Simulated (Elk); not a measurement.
**KMnF3: spin-resolved bands and density of states**

How do the spin channels of KMnF3 fill?

Calculated with Elk 11.2.3 (patched build); PBE with U = 4.00 eV on Mn d; all-electron APW+lo, Dirac cores, scalar-relativistic bands.

### 1. The starting structure

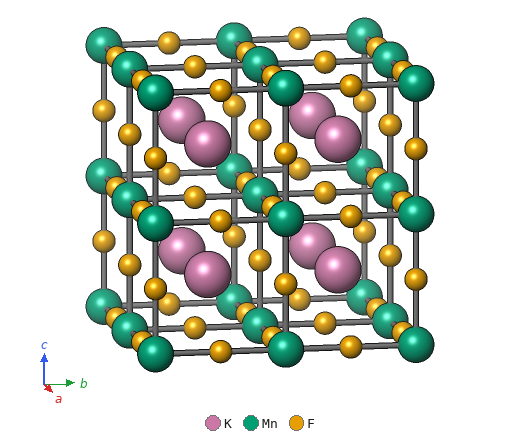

The starting structure, seen slightly off an axis (potassium pink, manganese teal, fluorine orange). 2×2×2 cells are drawn. Some periodic images of atoms are drawn too.

### 2. The magnetic state

Bands and densities of states are read from a converged potential, so the magnetic state comes first.

This is the lowest of the starts that converged (ferro +).

Moments are seeded by fields in the spheres (the last three columns under atoms), set against the wanted direction and reduced each loop.

File elk.in:

```
tasks
  0

xctype
  20

rgkmax
  7.0

nempty
  12

swidth
  0.001837

reducebf
  0.6

epsengy
  1e-05

maxscl
  100

lmaxi
  3

lmaxo
  10

lmaxapw
  10

spinpol
  .true.

sppath
  './'

avec
  7.91662965389 0.00000000000 0.00000000000
  0.00000000000 7.91662965389 0.00000000000
  0.00000000000 0.00000000000 7.91662965389

atoms
  3
  'K.in'
  1
  0.5000000000 0.5000000000 0.5000000000   0.000000 0.000000 0.000000
  'Mn.in'
  1
  0.0000000000 0.0000000000 0.0000000000   0.000000 0.000000 -0.450000
  'F.in'
  3
  0.5000000000 0.0000000000 0.0000000000   0.000000 0.000000 0.000000
  0.0000000000 0.5000000000 0.0000000000   0.000000 0.000000 0.000000
  0.0000000000 0.0000000000 0.5000000000   0.000000 0.000000 0.000000

ngridk
  6 6 6

dft+u
  1 1
  2 2 0.146997 0.000000
```

On the command line:

```sh
$ OMP_NUM_THREADS=4 elk
```

Numbers of over 12 decimals in the logs are rounded to 6 here.

Log:

```text
┌─────────────────────────┐
│ Elk code version 11.2.3 │
└─────────────────────────┘

All units are atomic (Hartree, Bohr, etc.)

┌─────────────────────────────────────────────────┐
│ Ground-state run starting from atomic densities │
└─────────────────────────────────────────────────┘

Lattice vectors :
   7.916629654       0.000000000       0.000000000
   0.000000000       7.916629654       0.000000000
   0.000000000       0.000000000       7.916629654

Species : 1 (K)
 parameters loaded from : K.in
 name : potassium
 nuclear charge    :   -19.00000000
 electronic charge :    19.00000000
 atomic mass :    71271.84090
 muffin-tin radius :    2.400000000
 number of radial points in muffin-tin :    993
 inner part over the whole radius :   0.9891652203E-02
 number on inner part of muffin-tin    :    697
 approximate nuclear radius :   0.6514746337E-04
 number of mesh points to nuclear radius :    319
 atomic positions (lattice), magnetic fields (Cartesian) :
  1 :   0.00000000  0.00000000  0.00000000    0.00000000  0.00000000  0.00000000

Species : 2 (Mn)
 parameters loaded from : Mn.in
 name : manganese
 nuclear charge    :   -25.00000000
 electronic charge :    25.00000000
 atomic mass :    100145.9370
 muffin-tin radius :    2.131808087
 number of radial points in muffin-tin :    993
 inner part over the whole radius :   0.9991345988E-02
 number on inner part of muffin-tin    :    698
 approximate nuclear radius :   0.7074591925E-04
 number of mesh points to nuclear radius :    332
 atomic positions (lattice), magnetic fields (Cartesian) :
  1 :   0.50000000  0.50000000  0.50000000    0.00000000  0.00000000 -0.45000000

Species : 3 (F)
 parameters loaded from : F.in
 name : fluorine
 nuclear charge    :   -9.000000000
 electronic charge :    9.000000000
 atomic mass :    34631.97045
 muffin-tin radius :    1.776506740
 number of radial points in muffin-tin :    593
 inner part over the whole radius :   0.9817070410E-02
 number on inner part of muffin-tin    :    408
 approximate nuclear radius :   0.5278478738E-04
 number of mesh points to nuclear radius :    176
 atomic positions (lattice), magnetic fields (Cartesian) :
  1 :   0.00000000  0.50000000  0.50000000    0.00000000  0.00000000  0.00000000
  2 :   0.50000000  0.00000000  0.50000000    0.00000000  0.00000000  0.00000000
  3 :   0.50000000  0.50000000  0.00000000    0.00000000  0.00000000  0.00000000

Total number of atoms per unit cell :    5
Total muffin-tin volume :    168.9425637
 ratio of muffin-tin to unit cell volume :   0.3405007666

Spin treatment :
 spin-polarised
 global magnetic field (Cartesian) :    0.000000000       0.000000000       0.000000000
 collinear magnetisation in z-direction

Number of Bravais lattice symmetries :   48
Number of crystal symmetries         :   48
Crystal has inversion symmetry
Real symmetric eigensolver will be used

k-point grid :      6     6     6
k-point offset :    0.000000000       0.000000000       0.000000000
k-point set is reduced with full crystal symmetry group
Total number of k-points :       20

Muffin-tin radius times maximum |G+k| :    7.000000000
 using average radius
Maximum |G+k| for APW functions       :    3.549217602
Maximum (1/2)|G+k|²                   :    6.298472792
Maximum |G| for potential and density :    12.00000000
Constant for pseudocharge density :    7
 order of it for each species :   14  14  14
 order of it for pair densities of each species (exact exchange by exxq0 0: 18) :   14  11   7
Radial integration step length :    1

G-vector grid sizes :     32    32    32
Number of G-vectors :    14411

Maximum angular momentum used for
 APW functions            :   10
 outer part of muffin-tin :   10
 inner part of muffin-tin :    3

Number of empty states         :     60
Total number of valence states :    166
Total number of core states    :     26

Third-order local-orbitals added for an l without core states : T
Total number of local-orbitals :     64

Exchange-correlation functional :     20     0     0
 Perdew-Burke-Ernzerhof, Phys. Rev. Lett. 77, 3865 (1996)
 gradient requirement :    1
 generalised gradient approximation (GGA)

DFT+U calculation
 fully localised limit (FLL)
 see Phys. Rev. B 52, R5467 (1995)
 species : 2 (Mn), l = 2, U =   0.14699700, J =   0.00000000

Smearing type :    3
 Fermi-Dirac
Smearing width :   0.1837000000E-02
Effective electronic temperature (K) :    580.0787206

Mixing type :    3
 Broyden mixing, J. Phys. A: Math. Gen. 17, L317 (1984)

Kohn-Sham potential initialised from atomic data

┌──────────────────────────────┐
│ Self-consistent loop started │
└──────────────────────────────┘

┌─────────────────┐
│ Loop number : 1 │
└─────────────────┘

Energies :
 Fermi                       :     0.28875324034217E-01
 sum of occupied eigenvalues :     -1183.6051783509
 electron kinetic            :      2083.2577114880
 core electron kinetic       :      1849.1090833983
 Coulomb                     :     -4026.7365708663
 Coulomb potential           :     -3101.9781945444
 nuclear-nuclear             :     -332.15896609180
 electron-nuclear            :     -4296.8816813768
 Hartree                     :      602.30407660235
 Madelung                    :     -2475.7474735941
 xc potential                :     -164.66301663827
 xc effective B-field        :    -0.396263
 external B-field            :      0.000000
 exchange                    :     -114.94045243189
 correlation                 :     -2.789938
 DFT+U                       :     0.307588
 electron entropic           :    -0.30014696431840E-03
 total energy                :     -2060.9019615383
 (external B-field energy excluded from total)

Density of states at Fermi energy :    24.33174742
 (states/Hartree/unit cell)

Estimated indirect band gap :   0.3206866399E-02
 from k-point 20 to k-point 1
Estimated direct band gap   :   0.1845067373E-01
 at k-point 10

Charges :
 core                        :    26.00000000
 valence                     :    45.00000000
 interstitial                :    4.035847605
 muffin-tins (core leakage)
  species : 1 (K)
   atom 1                    :    17.51674638     ( -0.1025034067E-06)
  species : 2 (Mn)
   atom 1                    :    22.98489353     ( -0.2178032439E-06)
  species : 3 (F)
   atom 1                    :    8.820837493     ( -0.2854906000E-06)
   atom 2                    :    8.820837493     ( -0.2854906000E-06)
   atom 3                    :    8.820837493     ( -0.2854906000E-06)
 total in muffin-tins        :    66.96415240
 total calculated charge     :    71.00000803
 total charge                :    71.00000000
 error                       :   0.8031642295E-05

Moments :
 interstitial                :   0.3084226985
 muffin-tins
  species : 1 (K)
   atom 1                    :   0.1829829104E-02
  species : 2 (Mn)
   atom 1                    :    4.396395935
  species : 3 (F)
   atom 1                    :   0.7881704690E-01
   atom 2                    :   0.7881704690E-01
   atom 3                    :   0.7881704690E-01
 total in muffin-tins        :    4.634676905
 total moment                :    4.943099603

[... earlier loops left out ...]

┌──────────────────┐
│ Loop number : 20 │
└──────────────────┘

Energies :
 Fermi                       :     0.143802
 sum of occupied eigenvalues :     -1173.9059659003
 electron kinetic            :      2079.0034266447
 core electron kinetic       :      1848.8560823901
 Coulomb                     :     -4022.7381623368
 Coulomb potential           :     -3101.2428684607
 nuclear-nuclear             :     -332.15896609180
 electron-nuclear            :     -4289.5185653448
 Hartree                     :      598.93936909987
 Madelung                    :     -2472.1167281064
 xc potential                :     -151.24495511398
 xc effective B-field        :    -0.421569
 external B-field            :      0.000000
 exchange                    :     -114.42752310657
 correlation                 :     -2.787005
 DFT+U                       :     0.318714
 electron entropic           :    -0.39750099729136E-11
 total energy                :     -2060.6305490174
 (external B-field energy excluded from total)

Density of states at Fermi energy :   0.5461691501E-07
 (states/Hartree/unit cell)

Estimated indirect band gap :   0.8847256708E-01
 from k-point 20 to k-point 1
Estimated direct band gap   :   0.1789459020
 at k-point 10

Charges :
 core                        :    26.00000000
 valence                     :    45.00000000
 interstitial                :    4.389468500
 muffin-tins (core leakage)
  species : 1 (K)
   atom 1                    :    17.59096695     ( -0.1017791220E-06)
  species : 2 (Mn)
   atom 1                    :    23.05078134     ( -0.2178005847E-06)
  species : 3 (F)
   atom 1                    :    8.656261070     ( -0.2854668737E-06)
   atom 2                    :    8.656261070     ( -0.2854668737E-06)
   atom 3                    :    8.656261070     ( -0.2854668737E-06)
 total in muffin-tins        :    66.61053150
 total calculated charge     :    71.00000733
 total charge                :    71.00000000
 error                       :   0.7326887328E-05

Moments :
 interstitial                :   0.2856785691
 muffin-tins
  species : 1 (K)
   atom 1                    :   0.2270252469E-03
  species : 2 (Mn)
   atom 1                    :    4.548809035
  species : 3 (F)
   atom 1                    :   0.5509498961E-01
   atom 2                    :   0.5509498961E-01
   atom 3                    :   0.5509498961E-01
 total in muffin-tins        :    4.714321029
 total moment                :    4.999999598

┌──────────────────────────────┐
│ Self-consistent loop stopped │
└──────────────────────────────┘

Wrote STATE.OUT
```

The job ended after 17 min (4 threads of Intel Xeon at 2.50GHz (Skylake/Cascade Lake), shared host; peak memory 0.61 GiB; 61 min of CPU time).

Spin moment in the muffin-tin sphere by atom:

| atom | spin moment in the muffin-tin sphere (μB) |
| --- | --- |
| K1 | 0.00 |
| Mn2 | 4.55 |
| F3 | 0.06 |
| F4 | 0.06 |
| F5 | 0.06 |

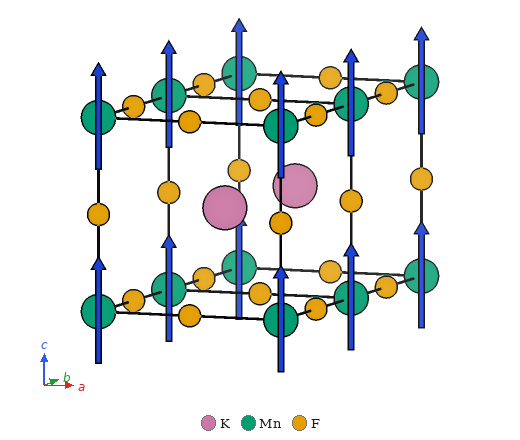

Spin moment in the muffin-tin sphere as arrows, the longest 4.55 μB. Up and down stand for the sign. Arrows give size and sign along the axis of quantisation, drawn up and down the page. 1×2×1 cells are drawn. Some periodic images of atoms are drawn too.

This step gave:

* density of states at the Fermi level: 2.01e-9 states/eV/cell
* moment between the spheres: 0.2857 μB
* magnetization: 5 μB
* final state: ferromagnetic

### 3. Levels along a path and on the mesh

The potential is kept. Point names follow a standard table for this cell's lattice and can differ from other conventions. The density of states is interpolated from the levels on the mesh (so its value at the Fermi level can differ from the smeared one of the ground-state run), and the bands are solved anew along a path of special points.

elk.in: that of step 2 with these lines changed.

```diff
@@ -1,3 +1,7 @@
 tasks
-  0
+  10
+  20
+  15
+  33
+  73
 
@@ -51,3 +55,3 @@
   1
-  0.0000000000 0.0000000000 0.0000000000   0.000000 0.000000 -0.450000
+  0.0000000000 0.0000000000 0.0000000000   0.000000 0.000000 -0.000450
   'F.in'
@@ -64 +68,22 @@
   2 2 0.146997 0.000000
+
+wplot
+  300 60 1
+  -0.35000 0.25000
+
+plot1d
+  7 84
+  0.00000000 0.00000000 0.00000000
+  0.00000000 0.50000000 0.00000000
+  0.50000000 0.50000000 0.00000000
+  0.00000000 0.00000000 0.00000000
+  0.50000000 0.50000000 0.50000000
+  0.00000000 0.50000000 0.00000000
+  0.50000000 0.50000000 0.50000000
+
+plot3d
+  0 0 0
+  1 0 0
+  0 1 0
+  0 0 1
+  21 21 21
```

On the command line:

```sh
$ OMP_NUM_THREADS=4 elk
```

Log:

```text
┌─────────────────────────────────┐
│ Elk code version 11.2.3 started │
└─────────────────────────────────┘

Info(readinput): the functional depends on the density's gradient
 muffin-tin radial points multiplied by    2.00000
 (not where nrmtscf is given)

┌───────────────────┐
│ Current task : 10 │
└───────────────────┘
Info(checkmt): changed muffin-tin radius of species 2 (Mn) from   2.4000 to   2.1318
Info(checkmt): changed muffin-tin radius of species 3 (F) from   2.0000 to   1.7765

Info(findsymcrys): atomic basis shift (lattice) :
  0.5000000000      0.5000000000      0.5000000000
See GEOMETRY.OUT for new atomic positions

Info(writedos):
 Total density of states written to TDOS.OUT

 Partial density of states written to PDOS_Sss_Aaaaa.OUT
 for all species and atoms

 Spin-quantisation axis :    0.000000000       0.000000000       1.000000000

 Eigenvalues of a random matrix symmetrised with the site
 symmetries in the Yₗₘ basis written to ELMIREP.OUT for all
 species and atoms. Degenerate eigenvalues correspond to
 irreducible representations of each site symmetry group

 Interstitial density of states written to IDOS.OUT

 Fermi energy is at zero in plots

 DOS units are states/Hartree/unit cell

┌───────────────────┐
│ Current task : 20 │
└───────────────────┘

Info(bandstr):
 Band structure plot written to BAND.OUT

 Fermi energy is at zero in plot

 Vertex location lines written to BANDLINES.OUT

┌───────────────────┐
│ Current task : 15 │
└───────────────────┘

Info(writelsj):
 muffin-tin L, S and J expectation values written to LSJ.OUT

┌───────────────────┐
│ Current task : 33 │
└───────────────────┘

Info(rhoplot): 3D density plot written to RHO3D.OUT

┌───────────────────┐
│ Current task : 73 │
└───────────────────┘

Info(vecplot):
 3D magnetisation density written to MAG3D.OUT

┌──────────────────┐
│ Elk code stopped │
└──────────────────┘
```

Run time: 5 min. Hardware: 4 threads; peak memory 1.1 GiB; 18 min of CPU time.

The electronic bands at the labelled points (eV, zero at the Fermi level; # counts the bands kept):

| point | up #11 | up #13 | up #14 | up #15 | down #10 | down #11 | down #12 | down #13 |
| --- | --- | --- | --- | --- | --- | --- | --- | --- |
| Γ | -4.05 | -3.59 | -3.59 | 1.39 | 1.94 | 3.29 | 3.29 | 3.29 |
| X | -3.59 | -3.27 | -2.25 | 4.35 | 3.42 | 3.87 | 3.87 | 4.04 |
| M | -3.27 | -3.02 | -1.02 | 5.48 | 3.85 | 3.85 | 4.20 | 4.21 |
| Γ | -4.05 | -3.59 | -3.59 | 1.39 | 1.94 | 3.29 | 3.29 | 3.29 |
| R | -2.99 | -1.02 | -1.02 | 5.38 | 4.28 | 4.28 | 4.28 | 5.73 |
| X | -3.59 | -3.27 | -2.25 | 4.35 | 3.42 | 3.87 | 3.87 | 4.04 |
| R | -2.99 | -1.02 | -1.02 | 5.38 | 4.28 | 4.28 | 4.28 | 5.73 |

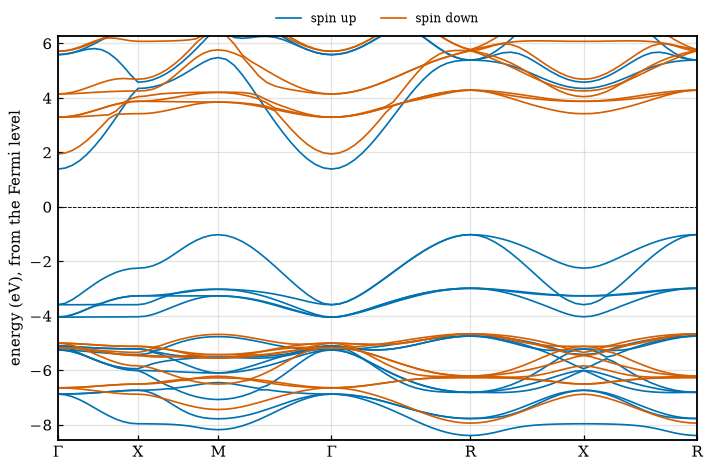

Electronic bands along the path; the two colours are the two spins.

The density of states has structure finer than the step of the table below, so its rows give means over 1 eV, whole bins alone (the curve runs from -9.52 to 6.75 eV). Peaks (eV: height): up -7.6: 2.43, -6.9: 3.99, -5.3: 6.69, -3.3: 6.88; down -6.4: 8.47, -5.5: 4.46, -5.1: 8.22, 3.9: 6.26; K1 p up -6.3: 0.0253, -5.3: 0.0323, 6.0: 0.0317, 6.6: 0.0364; K1 p down -6.3: 0.028, -5.8: 0.0298, -5.1: 0.0265, 6.3: 0.049; Mn2 d up -7.6: 0.625, -3.3: 5.20.

Density of states against energy, zero at the Fermi level; means over each step; 7 of 8 lines; values in states/eV/cell:

| energy (eV) | up | down | K1 p up | K1 p down | Mn2 d up | Mn2 d down | F3 p up |
| --- | --- | --- | --- | --- | --- | --- | --- |
| -9 | 0 | 0 | 0 | 0 | 0 | 0 | 0 |
| -8 | 1.29 | 0.152 | 8.3e-4 | 0 | 0.224 | 6.9e-4 | 0.262 |
| -7 | 2.49 | 1.19 | 0.0119 | 0.00272 | 0.312 | 0.0164 | 0.541 |
| -6 | 2.24 | 3.96 | 0.0161 | 0.0248 | 0.305 | 0.102 | 0.491 |
| -5 | 2.99 | 3.70 | 0.00884 | 0.0105 | 0.0636 | 0.0137 | 0.819 |
| -4 | 0.866 | 0 | 1.9e-4 | 0 | 0.690 | 0 | 0.0348 |
| -3 | 3.01 | 0 | 0.00136 | 0 | 2.29 | 0 | 0.170 |
| -2 | 0.802 | 0 | 1.9e-4 | 0 | 0.549 | 0 | 0.0655 |
| -1 | 0.324 | 0 | 2.2e-5 | 0 | 0.209 | 0 | 0.0349 |
| 0 | 0 | 0 | 0 | 0 | 0 | 0 | 0 |
| 1 | 1.8e-4 | 0 | 0 | 0 | 0 | 0 | 0 |
| 2 | 0.0652 | 0.0156 | 5.1e-4 | 8.3e-5 | 8.1e-5 | 6.7e-5 | 0.00117 |
| 3 | 0.176 | 0.419 | 0.00274 | 0.00175 | 7.8e-4 | 0.224 | 0.00569 |
| 4 | 0.355 | 3.66 | 0.00882 | 0.0109 | 0.00309 | 2.66 | 0.0149 |
| 5 | 0.542 | 1.51 | 0.00938 | 0.00978 | 0.00363 | 0.871 | 0.0233 |
| 6 | 1.28 | 1.45 | 0.0190 | 0.0229 | 0.00433 | 0.319 | 0.0368 |

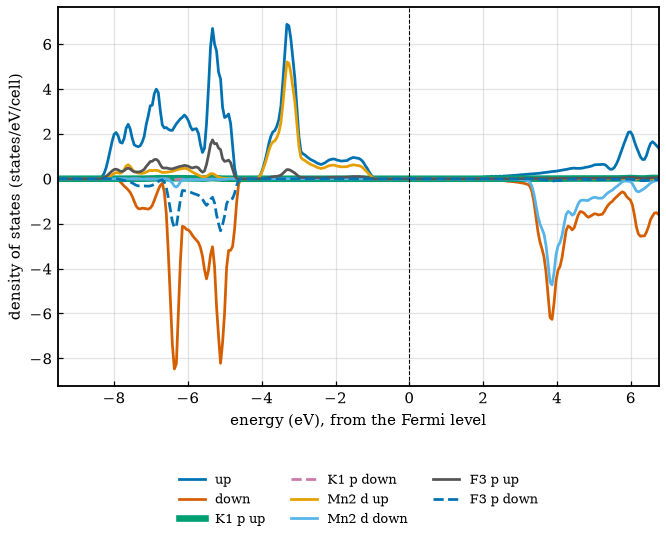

Density of states against energy. Down spins are drawn negative.

### 4. Outcome

```
state          : ferromagnetic
largest moment : 4.55 μB
```

**Reading.** Right at the Fermi level (the table gives means over its steps) the density of states is 0 states/eV a cell for spin up and 0 for spin down: a gap in both channels. Within the window shown, the centres of the Mn2 d states of the two spins lie 7.7 eV apart, a rough measure of the splitting of the spins, to which the U adds. The state is the lowest of the starts that converged; no opposed start was among them. These are Kohn–Sham levels without spin–orbit coupling.

[Logs and program files are shortened in this print: banners, set-up blocks, solver, clock and traceback lines can be left out without a mark of their own.]

[Logs are printed without paths, hosts, clocks, repeated set-up lines and the standing remarks that a program may print on its own settings, such as how far it seeks lower states.]

[Hosts, paths, dates, database ids (printed as entryN), source tags and the programs' standing remarks are cut or masked in the printed files.]

[Where a cell is said to come from a database of computed structures, the database is the Materials Project.]
